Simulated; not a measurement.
# Density of states of InAgTe₂

InAgTe₂, tetragonal, space group I4̄2d (No. 122), a = 6.467 Å and c = 12.633 Å. Computed with PBEsol (a plane-wave cutoff of 1120 eV and 6 × 6 × 6 k-points); the density of states was taken on 10 × 10 × 10 k-points. Zero is the top of the valence band. Much of the empty weight without a curve is what the projection leaves unassigned; the run counts them as Ag 5p, though other empty shells have a part in them.

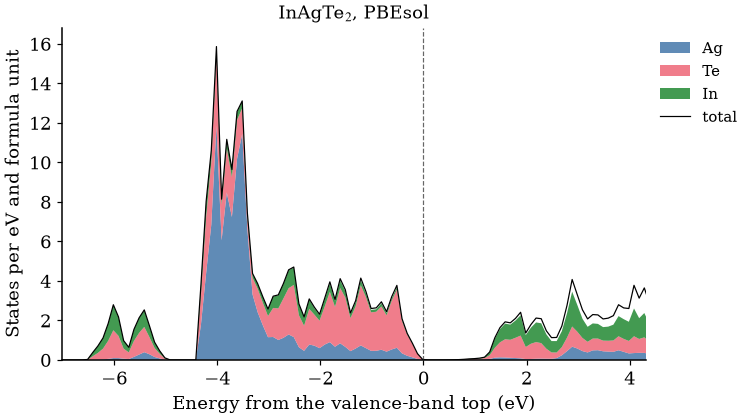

The uppermost 1 eV of the filled states is mainly Te 5p (76 %) with Ag 4d (16 %). A gap of 0.3 eV follows; the lowest empty states (up to 1.5 eV above the edge) are a mix of Te 5p (39 %) and In 5s (32 %). Two groups of filled states stand apart in the plot, 0.7 eV from each other: 20 electrons per formula unit between −4.3 and 0.0 eV (Ag 4d and Te 5p lead) and 2 electrons per formula unit between −6.4 and −5.0 eV (Te 5p and In 5s lead).

PBEsol as a rule gives too small a gap. Spin–orbit coupling is left out; with Te and In it would split and shift some states.

Run time: 11 min on 4 threads of Arm Neoverse V2, shared host (SCF, bands and DOS, PBEsol, InAgTe2, 8 atoms, k-mesh 6×6×6, cutoff 1120 eV, dense mesh 10×10×10).
